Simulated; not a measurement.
System: CaHCl, space group P4/nmm (No. 129).

Input file:
```
crystal:
  lattice:
    - [3.7989686888, 0.0, 0.0]
    - [0.0, 3.7989686888, 0.0]
    - [0.0, 0.0, 6.8076490255]
  atoms:
    - { symbol: Ca, position: [0.0, 0.5, 0.1935524865] }
    - { symbol: Ca, position: [0.5, 0.0, 0.8064475135] }
    - { symbol: H, position: [0.0, 0.0, 0.0] }
    - { symbol: H, position: [0.5, 0.5, 0.0] }
    - { symbol: Cl, position: [0.0, 0.5, 0.6508967002] }
    - { symbol: Cl, position: [0.5, 0.0, 0.3491032998] }
kpoints:
  mp_grid: { grid: [6, 6, 4] }
hamiltonian:
  xc: pbe
scf:
  occupations: { method: fixed }
dielectric: {}
```

Launched with:
```bash
dft run input.yaml --threads 2 --pin off --max-ram 18432MiB --backend cpu --events-out ev --progress --plain --runs-dir out
```

Computed with an electronic-structure code: Born effective charges by linear response at the zone centre, in units of the proton charge, Cartesian axes of the given cell; DFT, PBE, plane waves, PAW. Level: PBE, no spin polarisation.

periodic directions 3; potentials PAW; wave cutoff 420 eV; k mesh 6×6×4.

Predict the mean Born effective charge of each atom. The cases: Ca 1; Ca 2; H 1; H 2; Cl 1; Cl 2.

Ca 1 and Ca 2 share the largest size, 2.25 e, and the charges add up to 0.00 e. The diagonal components of each atom differ by at most 0.10 e. The Born charge xx, in e, is 2.282 for Ca 1, 2.282 for Ca 2, −0.943 for H 1, −0.943 for H 2, −1.339 for Cl 1 and −1.339 for Cl 2. The Born charge zz, in e, is 2.185 for Ca 1, 2.185 for Ca 2, −0.899 for H 1, −0.899 for H 2, −1.286 for Cl 1 and −1.286 for Cl 2.

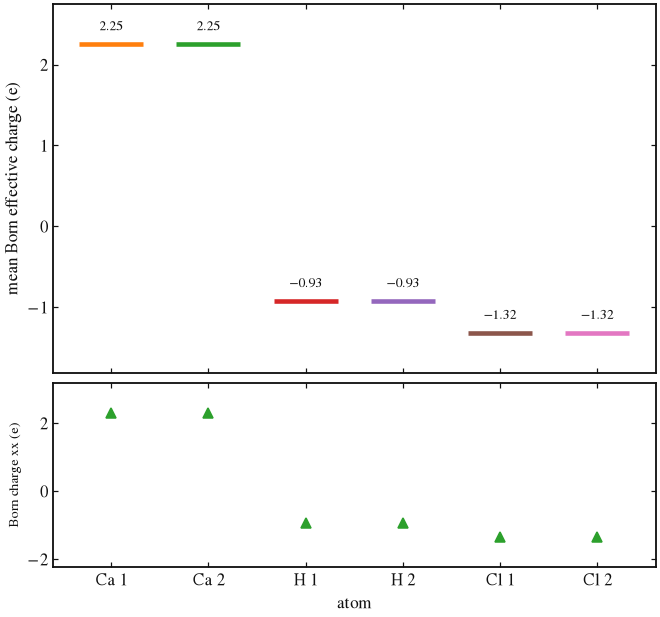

The run behind this (6 atoms in its input) took 26 s of wall time on 2 threads of AMD EPYC 7R13 (Zen 3), with a peak memory of 0.93 GiB. The host was shared, so the time is rough. The program was a development build.
